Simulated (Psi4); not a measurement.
# H2O (water): CCSD(T)/def2-QZVPP (sweep point 12)

Aim: the energy change on altering one bond length of H2O (water) at CCSD(T)/def2-QZVPP (sweep point 12), from 2 runs. 

The results are computed with Psi4 1.11.

**What is known from experiment.**

The water molecule has been measured as vapour, isolated in solid neon, and enclosed singly in $\mathrm{C_{60}}$, where the cage alters its properties.

Infrared absorption of solid $\mathrm{H_2O@C_{60}}$ at 5 K puts the bending fundamental $\nu_2$ at $1569.2\ \mathrm{cm^{-1}}$ for ortho and $1571.0\ \mathrm{cm^{-1}}$ for para water, and the symmetric stretch $\nu_1$ at $3573.2$ and $3573.7\ \mathrm{cm^{-1}}$ respectively [2]. The antisymmetric stretch $\nu_3$, an average of two rovibrational lines, is $3659.6\ \mathrm{cm^{-1}}$ [2]. Combination bands lie at $5205.2$ ($\nu_2+\nu_3$), $6716.6$ ($2\nu_2+\nu_3$, 10 K) and $7065.8\ \mathrm{cm^{-1}}$ ($\nu_1+\nu_3$) [2]. The overtones $2\nu_2$, $3105.5\ \mathrm{cm^{-1}}$ at 10 K, and $2\nu_1$, $7027.0\ \mathrm{cm^{-1}}$, are estimates from para lines less their rotational energy [2]. Relative to free water, the cage lowers the bend and its overtone by 1.6% and the other frequencies by about 2.4% [2]. In solid neon at 6.5 K, a water band in the bending region appears at $1595.9\ \mathrm{cm^{-1}}$ [3]. Anharmonicity places the fundamentals of free water below its harmonic wavenumbers, by roughly $180\ \mathrm{cm^{-1}}$ for the stretches and $50\ \mathrm{cm^{-1}}$ for the bend, and the cage shift is additional.

The caged molecule also absorbs at $110\ \mathrm{cm^{-1}}$ through quantised motion of its centre of mass [2]. Fitted ground-state rotational constants, which absorb translation–rotation coupling, are $A=24.15\pm0.17$, $B=15.3\pm0.8$ and $C=8.48\pm0.07\ \mathrm{cm^{-1}}$ [2]. The dipole moment is $0.50\pm0.05$ D from infrared intensities, against $0.51\pm0.05$ D from earlier dielectric measurements [2]. Both are about a quarter of the free-molecule value, a reduction ascribed to the opposing dipole induced in the cage [2].

For $\mathrm{H_2{}^{17}O}$ vapour at 0.1–0.3 Pa, Lamb-dip spectroscopy gives $216698971.73\pm0.02$ MHz for the $1_{11}\leftarrow0_{00}$ line of the $(200)\leftarrow(000)$ overtone, with hyperfine structure removed [4]. This is a single rovibrational line, not the band origin. The $^{17}\mathrm{O}$ quadrupole coupling constants in the excited (200) state are $\chi_{aa}=-8.86\pm0.09$ and $\chi_{bb}=-1.86\pm0.14$ MHz, with $3\sigma$ uncertainties [4].

Electron impact gives an appearance energy of $12.6\pm0.5$ eV for $\mathrm{H_2O^+}$, measured on residual water from a copper carboxylate sample [5]. Emission from excited $\mathrm{H_2O^+}$ in high bending levels begins at $15.8\pm0.3$ eV, compared with an earlier $15.0\pm0.5$ eV [1]; these are not lowest ionisation energies.

Dissociation to $\mathrm{OH}(A\,^2\Sigma^+)$ has an emission threshold of $9.4\pm0.3$ eV, just above the thermochemical minimum, while an earlier measurement gave $9.0\pm0.3$ eV [1]. The two agree within their uncertainties. Balmer-$\alpha$ emission from the hydrogen fragment starts at $17.74\pm0.3$ eV, and emission from $\mathrm{OH^+}(A\,^3\Pi)$ at about $23.0\pm0.3$ eV [1]. The latter exceeds its thermochemical minimum by more than 1 eV, so it is better read as an onset of detectable emission than as a reaction energy.

Sources

[1] "Diagnostics of collisions between electrons and water molecules in near-ultraviolet and visible wavelengths" (2019, arXiv:1909.08878)
[2] "Infrared spectroscopy of endohedral water in C$_{60}$" (2021, arXiv:2102.06389)
[3] "Separate silicate and carbonaceous solids formed from mixed atomic and molecular species diffusing in neon ice" (2020, arXiv:2002.10728)
[4] "Hyperfine-Resolved Near-Infrared Spectra of H217O" (2021, doi:10.1021/acs.jpca.1c05681)
[5] "Electron interaction with copper(II) carboxylate compounds" (2018, doi:10.3762/bjnano.9.38)

This is context; the session makes no direct comparison.

## 1. The molecule

H2O: 3 atoms, total charge 0, spin state singlet. SMILES: `O`. The coordinates come from a PBE0-D4/def2-TZVP relaxation.

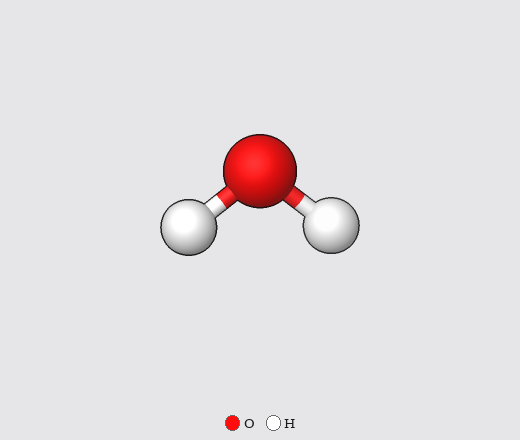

The structure, seen from a chosen angle (oxygen red, hydrogen white).

## 2. The energy at CCSD(T)/def2-QZVPP (sweep point 12)

The input, calc.in:

```
memory 1600 MB

molecule {
  0 1
  O     -0.302700     0.200200    -0.140600
  H      0.466500     0.548400     0.315300
  H     -0.163800    -0.748600    -0.174700
  units angstrom
  symmetry c1
}

set basis def2-QZVPP
set reference rhf
set puream true
set scf_type pk
set num_frozen_docc 1

E = energy('ccsd(t)')
```

Launch:

```bash
$ psi4 -i calc.in -o calc.out -n 1
```

calc.out:

```text
[...]
  Running in c1 symmetry.
[...]
  Nuclear repulsion =    9.171300754468179
[...]
  Multiplicity = 1
[...]
  Nalpha       = 5
  Nbeta        = 5
[...]
    Number of basis functions: 117
[...]
   @RHF iter   1:   -75.98355503089374   -4.95834e-01   3.97571e-03 ADIIS/DIIS
[...]
   @RHF iter  10:   -76.06662922646555   -3.56692e-12   2.20036e-09 DIIS
[...]
    Orbital Energies [Eh]
    ---------------------
    Doubly Occupied:
       1A    -20.563331     2A     -1.350237     3A     -0.716638
       4A     -0.582586     5A     -0.509518
[...]
  @RHF Final Energy:   -76.06662922646555
   => Energetics <=
    Nuclear Repulsion Energy =              9.1713007544681791
    One-Electron Energy =                -123.0312408400775581
    Two-Electron Energy =                  37.7933108591438298
    Total Energy =                        -76.0666292264655510
[...]
 Multipole Moments:
 ------------------------------------------------------------------------------------
     Multipole            Electronic (a.u.)      Nuclear  (a.u.)        Total (a.u.)
 ------------------------------------------------------------------------------------
 L = 1.  Multiply by 2.5417464519 to convert [e a0] to [Debye]
 Dipole X            :         -0.1552209            0.8318109            0.6765900
 Dipole Y            :          0.0937464           -0.5024246           -0.4086782
 Dipole Z            :          0.0000000            0.0000000            0.0000000
 Magnitude           :                                                    0.7904378
[...]
      * MP2 total energy                      =  -76.349323291682026
[...]
      * CCSD total energy                     =  -76.352277261960282
[...]
      * CCSD(T) total energy                  =  -76.361373386447838
[...]
```

Wall time 30 s (1 thread of Intel Xeon Platinum 8488C (Sapphire Rapids), shared host); peak memory 1.5 GiB.

## 3. The distorted shape, same level

The input, h2o.in:

```
memory 1600 mb

molecule mol {
  O     -0.330477     0.389937    -0.133781
  H      0.438723     0.738137     0.322119
  H     -0.163800    -0.748600    -0.174700
  symmetry c1
}

set {
  puream          true
  scf_type        pk
  num_frozen_docc 1
}

energy_value, wavefunction = energy('ccsd(t)/def2-QZVPP', return_wfn=True)
```

Launch:

```bash
$ psi4 -i h2o.in -o h2o.out -n 1
```

h2o.out:

```text
[...]
  Running in c1 symmetry.
[...]
  Nuclear repulsion =    8.403692091044611
[...]
  Multiplicity = 1
[...]
  Nalpha       = 5
  Nbeta        = 5
[...]
    Number of basis functions: 117
[...]
   @RHF iter   1:   -75.94137958516676   -5.72115e-01   4.02773e-03 DIIS/ADIIS
[...]
   @RHF iter  10:   -76.03487797197288   -3.85683e-11   7.97567e-09 DIIS
[...]
    Orbital Energies [Eh]
    ---------------------
    Doubly Occupied:
       1A    -20.577251     2A     -1.313570     3A     -0.672191
       4A     -0.560250     5A     -0.503550
[...]
  @RHF Final Energy:   -76.03487797197288
   => Energetics <=
    Nuclear Repulsion Energy =              8.4036920910446113
    One-Electron Energy =                -121.6235168903941855
    Two-Electron Energy =                  37.1849468273766917
    Total Energy =                        -76.0348779719728753
[...]
 Multipole Moments:
 ------------------------------------------------------------------------------------
     Multipole            Electronic (a.u.)      Nuclear  (a.u.)        Total (a.u.)
 ------------------------------------------------------------------------------------
 L = 1.  Multiply by 2.5417464519 to convert [e a0] to [Debye]
 Dipole X            :         -0.1787214            0.8494489            0.6707274
 Dipole Y            :          0.1855051           -0.6611468           -0.4756417
 Dipole Z            :          0.0000000           -0.0000000            0.0000000
 Magnitude           :                                                    0.8222593
[...]
      * MP2 total energy                      =  -76.324740735529772
[...]
      * CCSD total energy                     =  -76.327104465674964
[...]
      * CCSD(T) total energy                  =  -76.337213967638874
[...]
```

Wall time 30 s (1 thread of Intel Xeon Platinum 8488C (Sapphire Rapids), shared host); peak memory 1.5 GiB.

## 4. Outcome

At CCSD(T)/def2-QZVPP (sweep point 12), 1 core orbital frozen:

| quantity | value |
| --- | --- |
| first shape: total energy | -76.36137 Eh |
| first shape: HOMO energy (Hartree–Fock orbitals) | -13.86 eV |
| first shape: LUMO energy (Hartree–Fock orbitals) | 2.84 eV |
| first shape: HOMO–LUMO gap (Hartree–Fock orbitals) | 16.70 eV |
| first shape: correlation energy (1 core orbital frozen) | -294.7 mEh |
| first shape: (T) correction | -9.10 mEh |
| first shape: T1 diagnostic | 0.008 |
| distorted shape: total energy | -76.33721 Eh |
| distorted shape: HOMO energy (Hartree–Fock orbitals) | -13.70 eV |
| distorted shape: LUMO energy (Hartree–Fock orbitals) | 2.50 eV |
| distorted shape: HOMO–LUMO gap (Hartree–Fock orbitals) | 16.20 eV |
| distorted shape: correlation energy (1 core orbital frozen) | -302.3 mEh |
| distorted shape: (T) correction | -10.11 mEh |
| distorted shape: T1 diagnostic | 0.010 |
| energy change with the O1–H3 bond stretched from 0.960 to 1.151 Å | 0.657 eV |

In words: With the O1–H3 bond stretched from 0.960 to 1.151 Å the energy rises by 0.66 eV (15.2 kcal/mol). The first shape isn't relaxed at this level, so the change isn't measured from a minimum. The triples (first shape) make up 3.1 % of the correlation energy. The triples (distorted shape) make up 3.3 % of the correlation energy.
